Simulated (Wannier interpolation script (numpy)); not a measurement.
# How CuPt turns charge current into spin current

CuPt, trigonal, space group R3̄m (No. 166); a = 2.725 Å and c = 12.733 Å. Bands with spin–orbit coupling from PBE in the unnamed code were turned into Wannier functions on 5 × 5 × 5 k-points and interpolated to 55 × 55 × 55 for the sum, with Fermi occupations at 100 K. Here σ^z_xy means spin along z carried along x by a field along y, in units of (ħ/e) S/cm; papers that use ħ/2e print twice the number. Here x lies along a and z along c.

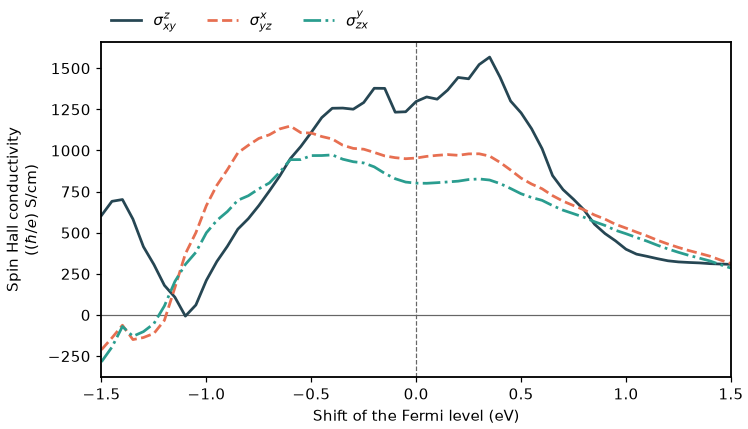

The component σ^z_xy of the neutral crystal, at zero shift, is 1300 (ħ/e) S/cm. Moving the Fermi level by 0.1 eV either way leaves it at 1230 to 1330 (ħ/e) S/cm. σ^z_xy lies farthest from zero at +0.35 eV, with 1570 (ħ/e) S/cm. Other potentials or Wannier functions can move such values by a tenth or more. Small kinks in the curve can come from the finite mesh. The other components shown are σ^x_yz = 954 and σ^y_zx = 801 (ħ/e) S/cm at the Fermi level, so the response depends on how spin and current lie to the crystal axes. Moving along the axis means filling or emptying the same bands, so it only hints at what an alloy would do. The sum holds the intrinsic contribution only, without scattering. Whether CuPt takes this structure at room conditions isn't tested here.

Unless a measurement is named, the values are calculated.

The run (Wannier interpolation script, sums over meshes up to 55×55×55, PBE, spin-orbit, CuPt, 2 atoms, k-mesh 5×5×5, cutoff 420 eV) took 45 s on 4 threads of Intel Xeon Platinum 8375C at 2.90GHz (Ice Lake), shared host. The earlier runs whose files it reads are not counted.
